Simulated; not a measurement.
# NaH: filled and empty states in two spectra

NaH, cubic, space group Fm3̄m (No. 225), a = 4.880 Å. Computed with PBEsol (a plane-wave cutoff of 420 eV and 14 × 14 × 14 k-points); the density of states was taken on 24 × 24 × 24 k-points. Each shell's density of states is weighted with its atomic cross section and its angular factor (linearly polarised light, analyser at 0°) and broadened (Gaussian of 0.3 eV, Lorentzian of 0.1 eV growing by 0.08 eV per eV of depth). The inverse spectrum is the broadened density of empty states without matrix elements.

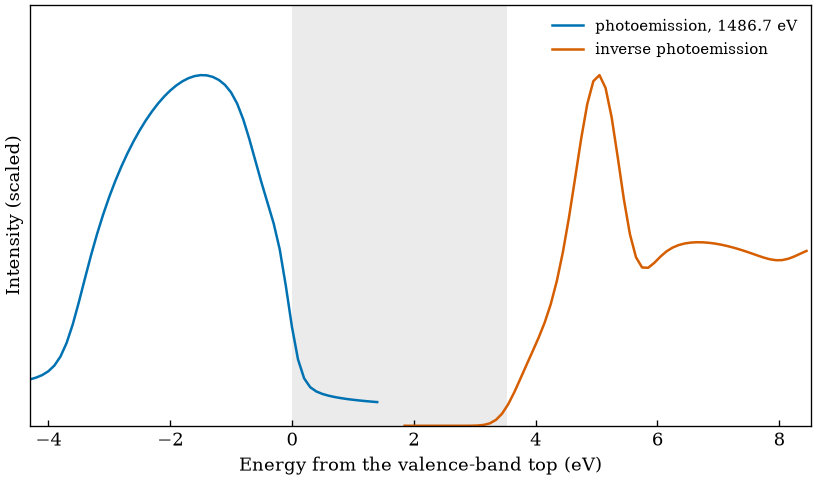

The levels leave a gap of 3.5 eV (shaded). Read at a tenth of each curve's maximum in the plot, the two spectra stand 3.3 eV apart: the photoemission edge reaches 0.4 eV into the gap, where the tails of deeper lines add a background and the inverse spectrum sets in 0.1 eV above the lowest empty state, since few states lie there. By the density of states the highest filled states are nearly all H 1s (91 %). Weighted with their cross sections, the filled states in the plot are mainly Na 3s (88 %) with H 1s (11 %).

PBEsol as a rule gives too small a gap.

Run time: 1.4 s on 4 threads of Intel Xeon Platinum 8488C (Sapphire Rapids), shared host (SCF, bands and DOS, PBEsol, NaH, 2 atoms, k-mesh 14×14×14, cutoff 420 eV, dense mesh 24×24×24).
